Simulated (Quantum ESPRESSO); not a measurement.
# NaFeO2: which magnetic order is lowest

Wanted: the moments of NaFeO2 and the energy of each order that was tried.

Calculated with Quantum ESPRESSO 7.5; LDA; plane waves with GBRV 1.5 LDA potentials, no spin-orbit coupling.

### 1. The starting structure

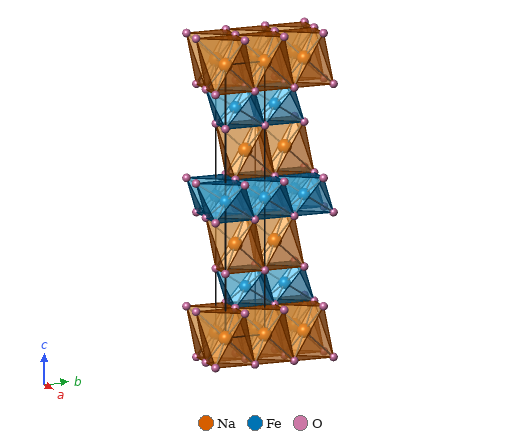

Start, viewed slightly off an axis; sodium orange, iron blue, oxygen pink. 1×2×1 cells are drawn. This picture shows the conventional cell, with its axes. Some periodic images of atoms are drawn too.

The cell comes from Materials Project 2023-11-01, a database of computed structures, and need not be the stable phase.

### 2. Run 1, typed as ferro +

The signs are those of the starting moments on the seeded atoms, the atoms that are given a moment.

pw.in

```
&CONTROL
  calculation = 'scf'
  prefix = 'pwscf'
  outdir = './tmp'
  pseudo_dir = './pseudo'
  disk_io = 'nowf'
/
&SYSTEM
  ibrav = 0
  nat = 4
  ntyp = 3
  ecutwfc = 40
  ecutrho = 280
  nbnd = 29
  occupations = 'smearing'
  smearing = 'fd'
  degauss = 0.00367493
  nspin = 2
  starting_magnetization(1) = 0
  starting_magnetization(2) = 0.25
  starting_magnetization(3) = 0
/
&ELECTRONS
  conv_thr = 8d-09
  electron_maxstep = 150
  mixing_beta = 0.3
/
ATOMIC_SPECIES
Na     22.9898 na_lda_v1.5.uspp.F.UPF
Fe     55.8450 fe_lda_v1.5.uspp.F.UPF
O      15.9990 o_lda_v1.2.uspp.F.UPF
CELL_PARAMETERS angstrom
   1.5090029946    0.8712232851    5.3370547170
  -1.5090029946    0.8712232851    5.3370547170
   0.0000000000   -1.7424465702    5.3370547170
ATOMIC_POSITIONS crystal
Na      0.0000000000    0.0000000000    0.0000000000
Fe      0.5000000000    0.5000000000    0.5000000000
O       0.7651388400    0.7651388400    0.7651388400
O       0.2348611600    0.2348611600    0.2348611600
K_POINTS automatic
8 8 8 0 0 0
```

Run with:

```sh
> OMP_NUM_THREADS=1 mpirun -n 4 pw.x -nk 4 -in pw.in > pw.out
```

Output:

```text
Program PWSCF v.7.5 starts

     Message from routine setup:
     using ibrav=0 with symmetry is DISCOURAGED, use correct ibrav instead

     K-points division:     npool     =       4
     Subspace diagonalization in iterative solution of the eigenvalue problem:

     G-vector sticks info
     --------------------
     sticks:   dense  smooth     PW     G-vecs:    dense   smooth      PW
     Sum        1305     747    255                22505     9743    1991

     Using Slab Decomposition

     bravais-lattice index     =            0
     lattice parameter (alat)  =      10.6095  a.u.
     unit-cell volume          =     284.0986 (a.u.)^3
     number of atoms/cell      =            4
     number of atomic types    =            3
     number of electrons       =        37.00
     number of Kohn-Sham states=           29
     kinetic-energy cutoff     =      40.0000  Ry
     charge density cutoff     =     280.0000  Ry
     scf convergence threshold =      8.0E-09
     mixing beta               =       0.3000
     number of iterations used =            8  plain     mixing
     Exchange-correlation= SLA  PZ   NOGX NOGC
                           (   1   1   0   0   0   0   0)

     celldm(1)=  10.609474  celldm(2)=   0.000000  celldm(3)=   0.000000
     celldm(4)=   0.000000  celldm(5)=   0.000000  celldm(6)=   0.000000

     crystal axes: (cart. coord. in units of alat)
               a(1) = (   0.268779   0.155180   0.950619 )
               a(2) = (  -0.268779   0.155180   0.950619 )
               a(3) = (   0.000000  -0.310359   0.950619 )

     reciprocal axes: (cart. coord. in units 2 pi/alat)
               b(1) = (  1.860265  1.074025  0.350649 )
               b(2) = ( -1.860265  1.074025  0.350649 )
               b(3) = (  0.000000 -2.148049  0.350649 )

     PseudoPot. # 1 for Na read from file:
     na_lda_v1.5.uspp.F.UPF
     Pseudo is Ultrasoft, Zval =  9.0
     Generated by new atomic code, or converted to UPF format
     Using radial grid of  819 points,  5 beta functions with:
                l(1) =   0
                l(2) =   0
                l(3) =   1
                l(4) =   1
                l(5) =   2
     Q(r) pseudized with  8 coefficients,  rinner =    1.250   1.250   1.250
                                                       1.250   1.250

     PseudoPot. # 2 for Fe read from file:
     fe_lda_v1.5.uspp.F.UPF
     Pseudo is Ultrasoft + core correction, Zval = 16.0
     Generated by new atomic code, or converted to UPF format
     Using radial grid of  861 points,  6 beta functions with:
                l(1) =   0
                l(2) =   0
                l(3) =   1
                l(4) =   1
                l(5) =   2
                l(6) =   2
     Q(r) pseudized with  8 coefficients,  rinner =    1.000   1.000   1.000
                                                       1.000   1.000

     PseudoPot. # 3 for O  read from file:
     o_lda_v1.2.uspp.F.UPF
     Pseudo is Ultrasoft + core correction, Zval =  6.0
     Generated by new atomic code, or converted to UPF format
     Using radial grid of  737 points,  5 beta functions with:
                l(1) =   0
                l(2) =   0
                l(3) =   1
                l(4) =   1
                l(5) =   2
     Q(r) pseudized with  8 coefficients,  rinner =    0.900   0.900   0.900
                                                       0.900   0.900

     atomic species   valence    mass     pseudopotential
     Na                9.00    22.98980     Na( 1.00)
     Fe               16.00    55.84500     Fe( 1.00)
     O                 6.00    15.99900     O ( 1.00)

     Starting magnetic structure
     atomic species   magnetization
     Na              0.000
     Fe              0.250
     O               0.000

     12 Sym. Ops., with inversion, found

   Cartesian axes

     site n.     atom                  positions (alat units)
         1        Na     tau(   1) = (   0.0000000   0.0000000   0.0000000  )
         2        Fe     tau(   2) = (   0.0000000   0.0000000   1.4259291  )
         3        O      tau(   3) = (  -0.0000000   0.0000000   2.1820675  )
         4        O      tau(   4) = (  -0.0000000   0.0000000   0.6697907  )

     number of k points=    65  Fermi-Dirac smearing, width (Ry)=  0.0037
                       cart. coord. in units 2pi/alat
        k(    1) = (   0.0000000   0.0000000   0.0000000), wk =   0.0019531
        k(    2) = (   0.0000000  -0.2685062   0.0438311), wk =   0.0117188
        k(    3) = (   0.0000000  -0.5370123   0.0876621), wk =   0.0117188
        k(    4) = (   0.0000000  -0.8055185   0.1314932), wk =   0.0117188
        k(    5) = (  -0.0000000   1.0740247  -0.1753243), wk =   0.0058594
        [... 60 further k-points ...]

     Dense  grid:    22505 G-vectors     FFT dimensions: (  60,  60,  60)

     Smooth grid:     9743 G-vectors     FFT dimensions: (  45,  45,  45)

     Check: negative core charge=   -0.000029
     Generating pointlists ...
     new r_m :   0.1727 (alat units)  1.8318 (a.u.) for type    1
     new r_m :   0.1511 (alat units)  1.6029 (a.u.) for type    2
     new r_m :   0.1511 (alat units)  1.6029 (a.u.) for type    3

     Initial potential from superposition of free atoms

     starting charge      35.9945, renormalised to      37.0000
     Starting wfcs are   26 randomized atomic wfcs +    3 random wfcs

     Self-consistent Calculation

     iteration #  1     ecut=    40.00 Ry     beta= 0.30
     Davidson diagonalization with overlap
     ethr =  1.00E-02,  avg # of iterations =  5.1

     total energy              =    -410.01505976 Ry
     estimated scf accuracy    <       0.71071810 Ry

     total magnetization       =     4.87 Bohr mag/cell
     absolute magnetization    =     4.87 Bohr mag/cell

     iteration #  2     ecut=    40.00 Ry     beta= 0.30
     Davidson diagonalization with overlap
     ethr =  1.92E-03,  avg # of iterations =  1.6

     total energy              =    -409.99516604 Ry
     estimated scf accuracy    <       1.03866602 Ry

     total magnetization       =     2.50 Bohr mag/cell
     absolute magnetization    =     2.52 Bohr mag/cell

     iteration #  3     ecut=    40.00 Ry     beta= 0.30
     Davidson diagonalization with overlap
     ethr =  1.92E-03,  avg # of iterations =  1.0

     total energy              =    -410.10625168 Ry
     estimated scf accuracy    <       0.14568404 Ry

     total magnetization       =     4.61 Bohr mag/cell
     absolute magnetization    =     4.61 Bohr mag/cell

     [... further iterations left out ...]

     iteration # 11     ecut=    40.00 Ry     beta= 0.30
     Davidson diagonalization with overlap
     ethr =  3.24E-08,  avg # of iterations =  1.4

     total energy              =    -410.11812186 Ry
     estimated scf accuracy    <       0.00000728 Ry

     total magnetization       =     4.56 Bohr mag/cell
     absolute magnetization    =     4.56 Bohr mag/cell

     iteration # 12     ecut=    40.00 Ry     beta= 0.30
     Davidson diagonalization with overlap
     ethr =  1.97E-08,  avg # of iterations =  1.0

     total energy              =    -410.11812239 Ry
     estimated scf accuracy    <       0.00000016 Ry

     total magnetization       =     4.56 Bohr mag/cell
     absolute magnetization    =     4.56 Bohr mag/cell

     iteration # 13     ecut=    40.00 Ry     beta= 0.30
     Davidson diagonalization with overlap
     ethr =  4.35E-10,  avg # of iterations =  2.0

     total energy              =    -410.11812243 Ry
     estimated scf accuracy    <       0.00000006 Ry

     total magnetization       =     4.56 Bohr mag/cell
     absolute magnetization    =     4.56 Bohr mag/cell

     iteration # 14     ecut=    40.00 Ry     beta= 0.30
     Davidson diagonalization with overlap
     ethr =  1.60E-10,  avg # of iterations =  1.0

     Magnetic moment per site  (integrated on atomic sphere of radius R)
     atom   1 (R=0.173)  charge=  8.0032  magn=  0.0089
     atom   2 (R=0.151)  charge= 13.2126  magn=  3.5866
     atom   3 (R=0.151)  charge=  5.5595  magn=  0.3076
     atom   4 (R=0.151)  charge=  5.5595  magn=  0.3076

     End of self-consistent calculation

     Number of k-points >= 100: set verbosity='high' to print the bands.

     the Fermi energy is     8.9680 ev

!    total energy              =    -410.11812243 Ry
     estimated scf accuracy    <          2.2E-09 Ry
     smearing contrib. (-TS)   =      -0.00194516 Ry
     internal energy E=F+TS    =    -410.11617728 Ry

     The total energy is F=E-TS. E is the sum of the following terms:
     one-electron contribution =    -243.17401317 Ry
     hartree contribution      =     137.87084263 Ry
     xc contribution           =     -57.23293544 Ry
     ewald contribution        =    -247.58007130 Ry

     total magnetization       =     4.56 Bohr mag/cell
     absolute magnetization    =     4.56 Bohr mag/cell

     convergence has been achieved in  14 iterations

=------------------------------------------------------------------------------=
   JOB DONE.
=------------------------------------------------------------------------------=
```

The job ended after 44 s (4 MPI ranks of Intel Xeon 6975P-C (Granite Rapids), shared host; peak memory 0.47 GiB).

Spin moment in the atom's sphere by atom:

| atom | spin moment in the atom's sphere (μB) |
| --- | --- |
| Na1 | 0.01 |
| Fe2 | 3.59 |
| O3 | 0.31 |
| O4 | 0.31 |

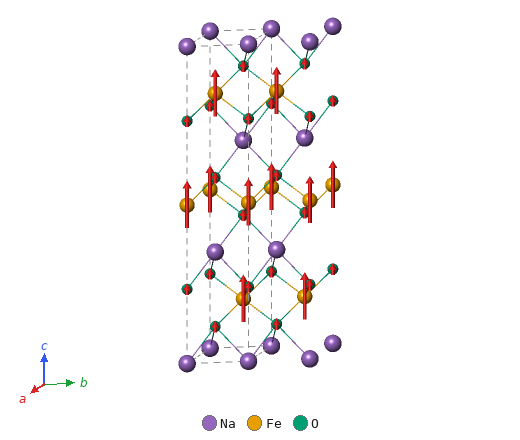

Spin moment in the atom's sphere as arrows, the longest 3.59 μB. Up and down stand for the sign. Arrows give size and sign along the axis of quantisation, drawn up and down the page. Each arrow also spans its atom, so small moments look longer than they are. Bonds to atoms that aren't drawn are left out. 1×2×1 conventional cells are drawn. Some periodic images of atoms are drawn too.

Read from the output:

* smearing term TS: 0.02647 eV
* magnetization: 4.557 μB
* absolute magnetization: 4.559 μB
* final state: ferromagnetic

### 3. Run 2 (antiferro q=(1/2,1/2,1/2) +−)

The cell is doubled to 8 atoms to hold this order. The wavevector q is in fractions of the reciprocal vectors of the crystal's primitive cell, as the cells of these inputs are built from it; moments change sign between cells as cos(2π q·R).

pw.in

```
&CONTROL
  calculation = 'scf'
  prefix = 'pwscf'
  outdir = './tmp'
  pseudo_dir = './pseudo'
  disk_io = 'nowf'
/
&SYSTEM
  ibrav = 0
  nat = 8
  ntyp = 4
  ecutwfc = 40
  ecutrho = 280
  nbnd = 49
  occupations = 'smearing'
  smearing = 'fd'
  degauss = 0.00367493
  nspin = 2
  starting_magnetization(1) = 0
  starting_magnetization(2) = 0.25
  starting_magnetization(3) = -0.25
  starting_magnetization(4) = 0
/
&ELECTRONS
  conv_thr = 1.6d-08
  electron_maxstep = 150
  mixing_beta = 0.3
/
ATOMIC_SPECIES
Na     22.9898 na_lda_v1.5.uspp.F.UPF
Fe1    55.8450 fe_lda_v1.5.uspp.F.UPF
Fe2    55.8450 fe_lda_v1.5.uspp.F.UPF
O      15.9990 o_lda_v1.2.uspp.F.UPF
CELL_PARAMETERS angstrom
   3.0180059892    1.7424465702   10.6741094340
   0.0000000000    1.7424465702   10.6741094340
   1.5090029946   -0.8712232851   10.6741094340
ATOMIC_POSITIONS crystal
Na      0.0000000000    0.0000000000    0.0000000000
Na      0.5000000000    0.0000000000    0.0000000000
Fe1     0.7500000000    0.5000000000    0.5000000000
Fe2     0.2500000000    0.5000000000    0.5000000000
O       0.6174305800    0.7651388400    0.7651388400
O       0.1174305800    0.7651388400    0.7651388400
O       0.8825694200    0.2348611600    0.2348611600
O       0.3825694200    0.2348611600    0.2348611600
K_POINTS automatic
4 8 8 0 0 0
```

Output:

```text
[banner, memory and clock lines left out]
Program PWSCF v.7.5 starts

     Message from routine setup:
     using ibrav=0 with symmetry is DISCOURAGED, use correct ibrav instead

     bravais-lattice index     =            0
     lattice parameter (alat)  =      21.2189  a.u.
     unit-cell volume          =     568.1972 (a.u.)^3
     number of atoms/cell      =            8
     number of atomic types    =            4
     number of electrons       =        74.00
     number of Kohn-Sham states=           49
     kinetic-energy cutoff     =      40.0000  Ry
     charge density cutoff     =     280.0000  Ry
     scf convergence threshold =      1.6E-08
     mixing beta               =       0.3000
     number of iterations used =            8  plain     mixing
     Exchange-correlation= SLA  PZ   NOGX NOGC
                           (   1   1   0   0   0   0   0)

     celldm(1)=  21.218948  celldm(2)=   0.000000  celldm(3)=   0.000000
     celldm(4)=   0.000000  celldm(5)=   0.000000  celldm(6)=   0.000000

     crystal axes: (cart. coord. in units of alat)
               a(1) = (   0.268779   0.155180   0.950619 )
               a(2) = (   0.000000   0.155180   0.950619 )
               a(3) = (   0.134389  -0.077590   0.950619 )

     reciprocal axes: (cart. coord. in units 2 pi/alat)
               b(1) = (  3.720531  2.148049 -0.350649 )
               b(2) = ( -3.720531  2.148049  0.701297 )
               b(3) = (  0.000000 -4.296099  0.701297 )

     PseudoPot. # 1 for Na read from file:
     na_lda_v1.5.uspp.F.UPF
     Pseudo is Ultrasoft, Zval =  9.0

     PseudoPot. # 2 for Fe read from file:
     fe_lda_v1.5.uspp.F.UPF
     Pseudo is Ultrasoft + core correction, Zval = 16.0

     PseudoPot. # 3 for Fe read from file:
     fe_lda_v1.5.uspp.F.UPF
     Pseudo is Ultrasoft + core correction, Zval = 16.0

     PseudoPot. # 4 for O  read from file:
     o_lda_v1.2.uspp.F.UPF
     Pseudo is Ultrasoft + core correction, Zval =  6.0

     atomic species   valence    mass     pseudopotential
     Na                9.00    22.98980     Na( 1.00)
     Fe1              16.00    55.84500     Fe( 1.00)
     Fe2              16.00    55.84500     Fe( 1.00)
     O                 6.00    15.99900     O ( 1.00)

     Starting magnetic structure
     atomic species   magnetization
     Na              0.000
     Fe1             0.250
     Fe2            -0.250
     O               0.000

     12 Sym. Ops., with inversion, found ( 6 have fractional translation)

   Cartesian axes

     site n.     atom                  positions (alat units)
         1        Na     tau(   1) = (   0.0000000   0.0000000   0.0000000  )
         2        Na     tau(   2) = (   0.1343894   0.0775898   0.4753097  )
         3        Fe1    tau(   3) = (   0.2687789   0.1551796   1.6635839  )
         4        Fe2    tau(   4) = (   0.1343894   0.0775898   1.1882742  )
         5        O      tau(   5) = (   0.2687789   0.1551796   2.0416531  )
         6        O      tau(   6) = (   0.1343894   0.0775898   1.5663434  )
         7        O      tau(   7) = (   0.2687789   0.1551796   1.2855148  )
         8        O      tau(   8) = (   0.1343894   0.0775898   0.8102051  )

     number of k points=    35  Fermi-Dirac smearing, width (Ry)=  0.0037
                       cart. coord. in units 2pi/alat
        k(    1) = (   0.0000000   0.0000000   0.0000000), wk =   0.0039062
        k(    2) = (   0.0000000  -0.5370123   0.0876621), wk =   0.0234375
        k(    3) = (   0.0000000  -1.0740247   0.1753243), wk =   0.0234375
        k(    4) = (   0.0000000  -1.6110370   0.2629864), wk =   0.0234375
        k(    5) = (  -0.0000000   2.1480494  -0.3506486), wk =   0.0117188
        [... 30 further k-points ...]

     Dense  grid:    44957 G-vectors     FFT dimensions: ( 120, 120, 120)

     Smooth grid:    19467 G-vectors     FFT dimensions: (  90,  90,  90)

     Check: negative core charge=   -0.000029
     Generating pointlists ...
     new r_m :   0.0863 (alat units)  1.8318 (a.u.) for type    1
     new r_m :   0.0755 (alat units)  1.6029 (a.u.) for type    2
     new r_m :   0.0755 (alat units)  1.6029 (a.u.) for type    3
     new r_m :   0.0755 (alat units)  1.6029 (a.u.) for type    4

     Initial potential from superposition of free atoms

     starting charge      71.9889, renormalised to      74.0000
     Starting wfcs are   52 randomized atomic wfcs

     Self-consistent Calculation

     iteration #  1     ecut=    40.00 Ry     beta= 0.30
     Davidson diagonalization with overlap
     ethr =  1.00E-02,  avg # of iterations =  3.6

     total energy              =    -820.02466576 Ry
     estimated scf accuracy    <       1.42644845 Ry

     total magnetization       =     0.00 Bohr mag/cell
     absolute magnetization    =     9.75 Bohr mag/cell

     iteration #  2     ecut=    40.00 Ry     beta= 0.30
     Davidson diagonalization with overlap
     ethr =  1.93E-03,  avg # of iterations =  2.1

     total energy              =    -820.00151169 Ry
     estimated scf accuracy    <       1.97148887 Ry

     total magnetization       =     0.00 Bohr mag/cell
     absolute magnetization    =     5.11 Bohr mag/cell

     [... further iterations left out ...]

     iteration # 17     ecut=    40.00 Ry     beta= 0.30
     Davidson diagonalization with overlap
     ethr =  1.13E-10,  avg # of iterations =  1.2

     total energy              =    -820.23692225 Ry
     estimated scf accuracy    <       0.00000002 Ry

     total magnetization       =     0.00 Bohr mag/cell
     absolute magnetization    =     9.08 Bohr mag/cell

     iteration # 18     ecut=    40.00 Ry     beta= 0.30
     Davidson diagonalization with overlap
     ethr =  2.88E-11,  avg # of iterations =  1.5

     Magnetic moment per site  (integrated on atomic sphere of radius R)
     atom   1 (R=0.086)  charge=  8.0034  magn= -0.0000
     atom   2 (R=0.086)  charge=  8.0034  magn= -0.0000
     atom   3 (R=0.076)  charge= 13.2129  magn=  3.5829
     atom   4 (R=0.076)  charge= 13.2129  magn= -3.5827
     atom   5 (R=0.076)  charge=  5.5591  magn= -0.3030
     atom   6 (R=0.076)  charge=  5.5591  magn=  0.3031
     atom   7 (R=0.076)  charge=  5.5591  magn= -0.3030
     atom   8 (R=0.076)  charge=  5.5591  magn=  0.3031

     End of self-consistent calculation

     [... lines left out ...]
     the Fermi energy is     8.9694 ev

!    total energy              =    -820.23692225 Ry
     estimated scf accuracy    <          5.3E-09 Ry
     smearing contrib. (-TS)   =      -0.00384617 Ry
     internal energy E=F+TS    =    -820.23307608 Ry

     The total energy is F=E-TS. E is the sum of the following terms:
     one-electron contribution =    -486.34830050 Ry
     hartree contribution      =     275.73820911 Ry
     xc contribution           =    -114.46284209 Ry
     ewald contribution        =    -495.16014260 Ry

     total magnetization       =     0.00 Bohr mag/cell
     absolute magnetization    =     9.07 Bohr mag/cell

     convergence has been achieved in  18 iterations
```

Elapsed: 6.3 min, on 4 MPI ranks; peak memory 1.4 GiB; 25 min of CPU time.

Spin moment in the atom's sphere by atom:

| atom | spin moment in the atom's sphere (μB) |
| --- | --- |
| Na1 | 0.00 |
| Na2 | 0.00 |
| Fe3 | 3.58 |
| Fe4 | -3.58 |
| O5 | -0.30 |
| O6 | 0.30 |
| O7 | -0.30 |
| O8 | 0.30 |

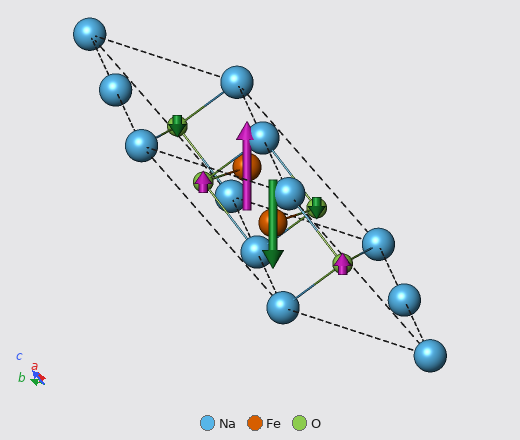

Spin moment in the atom's sphere as arrows, the longest 3.58 μB. Up and down stand for the sign. Arrows give size and sign along the axis of quantisation, drawn up and down the page. Each arrow also spans its atom, so small moments look longer than they are. The two directions have two colours. Bonds to atoms that aren't drawn are left out. Some periodic images of atoms are drawn too.

This step gave:

| Property | Result |
| --- | --- |
| smearing term TS | 0.05233 eV |
| magnetization | 0 μB |
| absolute magnetization | 9.075 μB |
| final state | antiferromagnetic |

[end of part 1 of 2]

[Logs and program files are shortened in this print: banners, set-up blocks, solver, clock and traceback lines can be left out without a mark of their own.]

[Logs are printed without paths, hosts, clocks, repeated set-up lines and the standing remarks that a program may print on its own settings, such as how far it seeks lower states.]

[Hosts, paths, dates, database ids (printed as entryN), source tags and the programs' standing remarks are cut or masked in the printed files.]

[Where a cell is said to come from a database of computed structures, the database is the Materials Project.]
